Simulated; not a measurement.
# GaH2+ (triplet): correlated methods under varied settings at distance Ga1–H2 = 6.114 Å

What do other methods and options give for GaH2+ (triplet) at this geometry, and how long do they take?

Computed with an electronic-structure code, Gaussian basis. Level: the settings change from run to run.

24 further runs of the same task are left out: 3 for a known fault of the program, 16 that didn't finish, 5 set aside as unsound or not needed.

**1. The system**

The geometry derives from a PBE0/def2-TZVP stationary point (not a proven minimum). One bond is set to the value named and the two fragments are kept rigid. No spin-orbit coupling is included. The filled d shell of Ga may be among the frozen orbitals whatever the setting's name suggests; the logs give the count.

3 atoms, charge 1, spin multiplicity 3.

Atoms are counted from 1 here; the program's logs count them from 0.

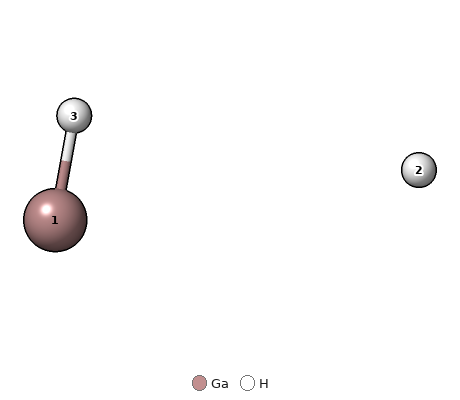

The structure; gallium pink, hydrogen white; atoms are numbered from 1 in the order of the file.

**2. NEVPT2(4,3)/aug-cc-pVDZ**

in.yaml reads:

```yaml
crystal:
  periodic: [false, false, false]
  atoms:
    - {symbol: Ga, position_ang: [0.000000, -0.035854, -0.089642]}
    - {symbol: H, position_ang: [0.000000, 3.554255, 4.859308]}
    - {symbol: H, position_ang: [0.000000, -1.074106, 1.341584]}
basis:
  gaussian: {orbitals: aug-cc-pVDZ}
total_charge: 1
magnetization: {spin_polarized: false, initial_magnetization: 2}
correlation: {method: sc_nevpt2, electrons: outside_noble_gas, active_space: {window: {electrons: 4, orbitals: 3}}}
accuracy: high
scf: {lower_state_search: light}
```

The run is started by

```
> dft run in.yaml --threads 1 --pin off --events-out ev --progress --plain --max-ram 2393MiB
```

What it wrote:

```text
Functional definition: HF
  name "HF"
  cite "Fock, Z. Phys. 61, 126 (1930) doi:10.1007/BF01340294"
  parent pbe
  exchange = exact_x
  correlation = 0
974 factors; integrals over basis functions are off by at most 4.2e-9 eV
mean field evaluation 1: about -52353.7496 eV, gradient 5.5e0 eV
mean field evaluation 2: about -52353.7541 eV, gradient 5.5e0 eV
mean field evaluation 4: about -52354.1944 eV, gradient 1.2e0 eV
mean field evaluation 8: about -52354.2448 eV, gradient 9.7e-2 eV
mean field evaluation 16: about -52354.2451 eV, gradient 3.7e-9 eV
mean field -52354.24514785 eV, -1923.9830222015 hartree, gradient 8.4e-9 eV, S^2 2.000000; 2 other end points of the search recorded, 0 dependent functions left out
reference -52354.24514785 eV, -1923.9830222015 hartree; 17, 15 occupied and 37, 39 virtual orbitals, 974 factors
state -52354.24514785 eV, -1923.9830222015 hartree
state -52354.24514785 eV, -1923.9830222015 hartree; corrected -52355.15793000 eV, -1924.0165663269 hartree
Total energy: -52355.15793000 eV, -1924.0165663269 hartree
```

It took 3 s on 1 thread of Intel Xeon Platinum 8259CL at 2.50GHz, shared host.

From the report: 9 determinants; active occupations 2.00, 1.00, 1.00.

**3. BCCD(T)/def2-SVPD**

in.yaml reads:

```yaml
crystal:
  periodic: [false, false, false]
  atoms:
    - {symbol: Ga, position_ang: [0.000000, -0.035854, -0.089642]}
    - {symbol: H, position_ang: [0.000000, 3.554255, 4.859308]}
    - {symbol: H, position_ang: [0.000000, -1.074106, 1.341584]}
basis:
  gaussian: {orbitals: def2-SVPD}
total_charge: 1
magnetization: {spin_polarized: false, initial_magnetization: 2}
hamiltonian: {xc: {name: PBE0}}
correlation: {method: bccd_t, electrons: outside_noble_gas}
```

The command is unchanged.

What it wrote (excerpt; [...] marks lines left out):

```text
Functional definition: PBE0
  name "PBE0"
  cite "Adamo & Barone, J. Chem. Phys. 110, 6158 (1999) doi:10.1063/1.478522"
  cite "Perdew, Burke & Ernzerhof, Phys. Rev. Lett. 77, 3865 (1996) doi:10.1103/PhysRevLett.77.3865"
  parent pbe
[...]
519 factors; integrals over basis functions are off by at most 1.1e-3 eV
[...]
mean field -52384.66774779 eV, -1925.1010321281 hartree, gradient 1.0e-6 eV, S^2 2.000000; 0 other end points of the search recorded, 0 dependent functions left out
[...]
14 core orbitals not correlated: weight in the atoms' cores, before any rotation towards them, 0.999 or more for the frozen orbitals, at most 0.001 for the correlated occupied ones
reference -52348.09857875 eV, -1923.7571399535 hartree; 3, 1 occupied and 37, 39 virtual orbitals, 519 factors
second order -0.93776858 eV of doubles, -0.19450231 eV of singles
cycle   1  -1.39391238 eV  change   -2.6e-1 eV  update   5.0e-2
[...]
cycle  10  -1.50850783 eV  change    2.5e-6 eV  update   2.5e-6
perturbative correction -0.01345603 eV, -0.0004944999 hartree
Total energy: -52349.62054261 eV, -1923.8130710938 hartree
```

Run time: 2.6 s. Hardware: 1 thread of Intel Xeon Platinum 8259CL at 2.50GHz, shared host.

From the report: correlation -1.5220 eV; largest double amplitude 0.08.

**4. BCCD on ROHF/def2-mTZVP**

in.yaml reads:

```yaml
crystal:
  periodic: [false, false, false]
  atoms:
    - {symbol: Ga, position_ang: [0.000000, -0.035854, -0.089642]}
    - {symbol: H, position_ang: [0.000000, 3.554255, 4.859308]}
    - {symbol: H, position_ang: [0.000000, -1.074106, 1.341584]}
basis:
  gaussian: {orbitals: def2-mTZVP}
total_charge: 1
magnetization: {spin_polarized: false, initial_magnetization: 2}
hamiltonian: {pseudopotentials: {relativity: none}}
correlation: {method: bccd, electrons: valence}
scf: {lower_state_search: off}
```

Launched as before.

What it wrote (excerpt; [...] marks lines left out):

```text
Functional definition: HF
  name "HF"
  cite "Fock, Z. Phys. 61, 126 (1930) doi:10.1007/BF01340294"
  parent pbe
[...]
403 factors; integrals over basis functions are off by at most 3.5e-4 eV
[...]
mean field -52355.04228816 eV, -1924.0123165676 hartree, gradient 4.5e-6 eV, S^2 2.000000; 0 other end points of the search recorded, 0 dependent functions left out
9 core orbitals not correlated: weight in the atoms' cores, before any rotation towards them, 1.000 or more for the frozen orbitals, at most 0.000 for the correlated occupied ones
reference -52355.04228816 eV, -1924.0123165676 hartree; 8, 6 occupied and 25, 27 virtual orbitals, 403 factors
second order -4.09777206 eV of doubles, -0.12650689 eV of singles
cycle   1  -4.11384563 eV  change    1.2e-1 eV  update   7.8e-2
[...]
cycle  11  -4.43783601 eV  change   -9.2e-6 eV  update   4.8e-6
Total energy: -52359.48012417 eV, -1924.1754040329 hartree
Checks for a lower state left out: stability, starts, cluster_reference, orbital_swaps, neighbouring_geometries, increment
```

It took 1.2 s on 1 thread of Intel Xeon Platinum 8259CL at 2.50GHz, shared host.

From the report: correlation -4.4378 eV; largest double amplitude 0.10.

**5. CCSD/def2-SVP**

in.yaml reads:

```yaml
crystal:
  periodic: [false, false, false]
  atoms:
    - {symbol: Ga, position_ang: [0.000000, -0.035854, -0.089642]}
    - {symbol: H, position_ang: [0.000000, 3.554255, 4.859308]}
    - {symbol: H, position_ang: [0.000000, -1.074106, 1.341584]}
basis:
  gaussian: {orbitals: def2-SVP}
total_charge: 1
magnetization: {spin_polarized: false, initial_magnetization: 2}
hamiltonian: {xc: {name: PBE}, pseudopotentials: {relativity: scalar}}
correlation: {method: ccsd, electrons: all}
scf: {lower_state_search: off}
output: {forces: true}
```

The command is unchanged.

What it wrote (excerpt; [...] marks lines left out):

```text
Functional definition: PBE
  name "PBE"
  cite "Perdew, Burke & Ernzerhof, Phys. Rev. Lett. 77, 3865 (1996) doi:10.1103/PhysRevLett.77.3865"
  parent pbe
[...]
421 factors; integrals over basis functions are off by at most 1.2e-3 eV
[...]
mean field -52793.20399952 eV, -1940.1144624636 hartree, gradient 2.0e-6 eV, S^2 2.000000; 0 other end points of the search recorded, 0 dependent functions left out
reference -52757.50975699 eV, -1938.8027232449 hartree; 17, 15 occupied and 25, 27 virtual orbitals, 421 factors
second order -6.07006329 eV of doubles, -0.59327599 eV of singles
cycle   1  -5.61324973 eV  change     1.0e0 eV  update   1.0e-1
[...]
cycle  14  -6.09335408 eV  change   -7.1e-8 eV  update   6.1e-8
[...]
Total energy: -52763.60311107 eV, -1939.0266498771 hartree
Relativity: scalar
Atom 0 at     0.000000    -0.035854    -0.089642 Å, force    -0.000000    -0.333271     0.460519 eV/Å
Atom 1 at     0.000000     3.554255     4.859308 Å, force    -0.000000    -0.000427    -0.000572 eV/Å
Atom 2 at     0.000000    -1.074106     1.341584 Å, force    -0.000000     0.333698    -0.459947 eV/Å
Dipole moment:    -0.000000    -0.138324    -0.106750 e Å
Checks for a lower state left out: starts, cluster_reference, orbital_swaps, neighbouring_geometries, increment
```

It took 9.5 s on 1 thread of Intel Xeon Platinum 8259CL at 2.50GHz, shared host.

From the report: correlation -6.0934 eV; T1 0.017; largest double amplitude 0.10. The orbitals are Kohn-Sham ones, so correlation energy and T1 don't compare with those on Hartree-Fock orbitals.

**6. CCSD/6-31G**

in.yaml reads:

```yaml
crystal:
  periodic: [false, false, false]
  atoms:
    - {symbol: Ga, position_ang: [0.000000, -0.035854, -0.089642]}
    - {symbol: H, position_ang: [0.000000, 3.554255, 4.859308]}
    - {symbol: H, position_ang: [0.000000, -1.074106, 1.341584]}
basis:
  gaussian: {orbitals: 6-31G}
total_charge: 1
magnetization: {spin_polarized: false, initial_magnetization: 2}
hamiltonian: {xc: {name: B3LYP}}
correlation: {method: ccsd, electrons: outside_noble_gas, diis_vectors: 4}
```

Launched as before.

What it wrote (excerpt; [...] marks lines left out):

```text
Functional definition: B3LYP
  name "B3LYP"
  cite "Stephens, Devlin, Chabalowski & Frisch, J. Phys. Chem. 98, 11623 (1994) doi:10.1021/j100096a001"
  cite "Becke, Phys. Rev. A 38, 3098 (1988) doi:10.1103/PhysRevA.38.3098"
  cite "Lee, Yang & Parr, Phys. Rev. B 37, 785 (1988) doi:10.1103/PhysRevB.37.785"
  cite "Vosko, Wilk & Nusair, Can. J. Phys. 58, 1200 (1980) doi:10.1139/p80-159"
[...]
317 factors; integrals over basis functions are off by at most 3.5e-4 eV
[...]
mean field -52390.35786773 eV, -1925.3101401791 hartree, gradient 1.2e-6 eV, S^2 2.000000; 0 other end points of the search recorded, 0 dependent functions left out
14 core orbitals not correlated: weight in the atoms' cores, before any rotation towards them, 0.997 or more for the frozen orbitals, at most 0.001 for the correlated occupied ones
reference -52345.97520614 eV, -1923.6791074494 hartree; 3, 1 occupied and 16, 18 virtual orbitals, 317 factors
second order -0.67403226 eV of doubles, -0.23002053 eV of singles
cycle   1  -1.15679997 eV  change   -2.5e-1 eV  update   5.6e-2
[...]
cycle  10  -1.29996042 eV  change    1.3e-6 eV  update   1.9e-6
Total energy: -52347.27516656 eV, -1923.7268801137 hartree
```

Wall time 1.4 s (1 thread of Intel Xeon Platinum 8259CL at 2.50GHz, shared host).

From the report: correlation -1.3000 eV; T1 0.041; largest double amplitude 0.10. The orbitals are Kohn-Sham ones, so correlation energy and T1 don't compare with those on Hartree-Fock orbitals.

**7. BCCD on ROHF/def2-TZVP**

in.yaml: that of step 6 with these lines changed.

```diff
@@ -7,6 +7,5 @@
 basis:
-  gaussian: {orbitals: 6-31G}
+  gaussian: {orbitals: def2-TZVP}
 total_charge: 1
 magnetization: {spin_polarized: false, initial_magnetization: 2}
-hamiltonian: {xc: {name: B3LYP}}
-correlation: {method: ccsd, electrons: outside_noble_gas, diis_vectors: 4}
+correlation: {method: bccd, electrons: outside_noble_gas}
```

Launched as before.

What it wrote (excerpt; [...] marks lines left out):

```text
Functional definition: HF
  name "HF"
  cite "Fock, Z. Phys. 61, 126 (1930) doi:10.1007/BF01340294"
  parent pbe
[...]
419 factors; integrals over basis functions are off by at most 1.1e-3 eV
[...]
mean field -52355.11657669 eV, -1924.0150466209 hartree, gradient 2.3e-6 eV, S^2 2.000000; 2 other end points of the search recorded, 0 dependent functions left out
[...]
14 core orbitals not correlated: weight in the atoms' cores, before any rotation towards them, 0.999 or more for the frozen orbitals, at most 0.000 for the correlated occupied ones
reference -52355.11657669 eV, -1924.0150466209 hartree; 3, 1 occupied and 43, 45 virtual orbitals, 419 factors
second order -0.97884208 eV of doubles, -0.11997282 eV of singles
cycle   1  -1.35265828 eV  change   -2.5e-1 eV  update   5.2e-2
[...]
cycle  10  -1.48909797 eV  change    4.2e-8 eV  update   3.4e-6
Total energy: -52356.60567467 eV, -1924.0697699621 hartree
```

It took 1.7 s on 1 thread of Intel Xeon Platinum 8259CL at 2.50GHz, shared host.

From the report: correlation -1.4891 eV; largest double amplitude 0.10.

**8. NEVPT4(SD)(2,3)/6-31G***

in.yaml: that of step 7 with these lines changed.

```diff
@@ -7,5 +7,6 @@
 basis:
-  gaussian: {orbitals: def2-TZVP}
+  gaussian: {orbitals: "6-31G*"}
 total_charge: 1
 magnetization: {spin_polarized: false, initial_magnetization: 2}
-correlation: {method: bccd, electrons: outside_noble_gas}
+correlation: {method: fic_nevpt4_sd, electrons: outside_noble_gas, active_space: {window: {electrons: 2, orbitals: 3}, states: [{multiplicity: 3, weights: [1, 1, 1]}], root: 2}}
+scf: {lower_state_search: full}
```

Launched as before.

What it wrote (excerpt; [...] marks lines left out):

```text
Functional definition: HF
  name "HF"
  cite "Fock, Z. Phys. 61, 126 (1930) doi:10.1007/BF01340294"
  parent pbe
[...]
590 factors; integrals over basis functions are off by at most 1.5e-7 eV
[...]
mean field -52347.40472013 eV, -1923.7316411195 hartree, gradient 2.4e-6 eV, S^2 2.000000; 6 other end points of the search recorded, 0 dependent functions left out
reference -52347.40472013 eV, -1923.7316411195 hartree; 17, 15 occupied and 22, 24 virtual orbitals, 590 factors
state -52347.33851747 eV, -1923.7292082164 hartree
state -52343.19990937 eV, -1923.5771171741 hartree
state -52339.79825093 eV, -1923.4521085323 hartree
state -52347.33851747 eV, -1923.7292082164 hartree; corrected -52348.63287972 eV, -1923.7767751520 hartree
state -52343.19990937 eV, -1923.5771171741 hartree; corrected -52344.69782623 eV, -1923.6321646034 hartree
state -52339.79825093 eV, -1923.4521085323 hartree; corrected -52341.31336433 eV, -1923.5077879227 hartree
Total energy: -52341.31336433 eV, -1923.5077879227 hartree
```

Run time: 3.2 s. Hardware: 1 thread of Intel Xeon Platinum 8259CL at 2.50GHz, shared host.

From the report: 9 determinants; active occupations (of the averaged states) 0.67, 0.67, 0.67.

**9. CISD/cc-pVTZ**

in.yaml reads:

```yaml
crystal:
  periodic: [false, false, false]
  atoms:
    - {symbol: Ga, position_ang: [0.000000, -0.035854, -0.089642]}
    - {symbol: H, position_ang: [0.000000, 3.554255, 4.859308]}
    - {symbol: H, position_ang: [0.000000, -1.074106, 1.341584]}
basis:
  gaussian: {orbitals: cc-pVTZ}
total_charge: 1
magnetization: {spin_polarized: false, initial_magnetization: 2}
correlation: {active_space: {ras: {orbitals: [6, 2, 54], electrons: 14, max_holes: 2, max_particles: 2}, fixed_orbitals: true}}
```

The command is unchanged.

What it wrote:

```text
Functional definition: HF
  name "HF"
  cite "Fock, Z. Phys. 61, 126 (1930) doi:10.1007/BF01340294"
  parent pbe
  exchange = exact_x
  correlation = 0
427 factors; integrals over basis functions are off by at most 9.7e-4 eV
mean field evaluation 1: about -52355.6903 eV, gradient 6.3e0 eV
mean field evaluation 2: about -52355.6903 eV, gradient 6.3e0 eV
mean field evaluation 4: about -52356.1466 eV, gradient 8.7e-1 eV
mean field evaluation 8: about -52356.1620 eV, gradient 1.9e-1 eV
mean field evaluation 16: about -52356.1672 eV, gradient 2.4e-6 eV
mean field -52356.16724978 eV, -1924.0536581445 hartree, gradient 2.4e-6 eV, S^2 2.000000; 2 other end points of the search recorded, 0 dependent functions left out
reference -52356.16724978 eV, -1924.0536581445 hartree; 17, 15 occupied and 54, 56 virtual orbitals, 427 factors
state -52359.40181790 eV, -1924.1725263305 hartree
Total energy: -52359.40181790 eV, -1924.1725263305 hartree
```

It took 13 s on 1 thread of Intel Xeon Platinum 8259CL at 2.50GHz, shared host; peak memory 0.26 GiB.

From the report: 456,556 determinants.

**10. CASSCF(12,7)/STO-3G**

in.yaml reads:

```yaml
crystal:
  periodic: [false, false, false]
  atoms:
    - {symbol: Ga, position_ang: [0.000000, -0.035854, -0.089642]}
    - {symbol: H, position_ang: [0.000000, 3.554255, 4.859308]}
    - {symbol: H, position_ang: [0.000000, -1.074106, 1.341584]}
basis:
  gaussian: {orbitals: STO-3G}
total_charge: 1
magnetization: {spin_polarized: false, initial_magnetization: 2}
correlation: {active_space: {window: {electrons: 12, orbitals: 7}}}
output: {forces: true}
```

The command is unchanged.

What it wrote (excerpt; [...] marks lines left out):

```text
Functional definition: HF
  name "HF"
  cite "Fock, Z. Phys. 61, 126 (1930) doi:10.1007/BF01340294"
  parent pbe
[...]
189 factors; integrals over basis functions are off by at most 7.6e-5 eV
[...]
mean field -51749.00380705 eV, -1901.7408131744 hartree, gradient 1.1e-6 eV, S^2 2.000000; 14 other end points of the search recorded, 0 dependent functions left out
reference -51749.00380705 eV, -1901.7408131744 hartree; 17, 15 occupied and 3, 5 virtual orbitals, 189 factors
state -51749.00380705 eV, -1901.7408131744 hartree
[...]
Total energy: -51749.00380705 eV, -1901.7408131744 hartree
Atom 0 at     0.000000    -0.035854    -0.089642 Å, force     0.000000    -1.474421     2.032487 eV/Å
Atom 1 at     0.000000     3.554255     4.859308 Å, force     0.000000    -0.000001    -0.000002 eV/Å
Atom 2 at     0.000000    -1.074106     1.341584 Å, force    -0.000000     1.474423    -2.032486 eV/Å
Dipole moment:     0.000000    -0.322229     0.144255 e Å
```

Wall time 2.1 s (1 thread of Intel Xeon Platinum 8259CL at 2.50GHz, shared host).

From the report: 49 determinants; active occupations 2.00, 2.00, 2.00, 2.00, 2.00, 1.00, 1.00. With so small a space the active step adds no correlation: the energy is the mean field's.

**11. The runs in one table**

| level | correlated | functions | energy (eV) | time |
| --- | --- | --- | --- | --- |
| NEVPT2(4,3)/aug-cc-pVDZ | outside noble gas | 54 | -52355.1579 | 3 s |
| BCCD(T)/def2-SVPD (on PBE0 orbitals) | outside noble gas | 54 | -52349.6205 | 2.6 s |
| BCCD on ROHF/def2-mTZVP | valence | 42 | -52359.4801 | 1.2 s |
| CCSD/def2-SVP (on PBE orbitals, relativity set) | all | 42 | -52763.6031 | 9.5 s |
| CCSD/6-31G (on B3LYP orbitals) | outside noble gas | 33 | -52347.2752 | 1.4 s |
| BCCD on ROHF/def2-TZVP | outside noble gas | 60 | -52356.6057 | 1.7 s |
| NEVPT4(SD)(2,3)/6-31G* (excited root 2 of an average) | outside noble gas | 39 | -52341.3134 | 3.2 s |
| CISD/cc-pVTZ | valence | 71 | -52359.4018 | 13 s |
| CASSCF(12,7)/STO-3G |  | 20 | -51749.0038 | 2.1 s |

**12. What came out**

| quantity | value |
| --- | --- |
| runs | 9 |
| quickest | BCCD on ROHF/def2-mTZVP, 1.2 s |
| slowest | CISD/cc-pVTZ, 13 s |

What this shows: Total energies in different bases, with other cores or another treatment of relativity can't be set against each other. CISD/cc-pVTZ took 11 times as long as BCCD on ROHF/def2-mTZVP; the jobs differ in more than the method.
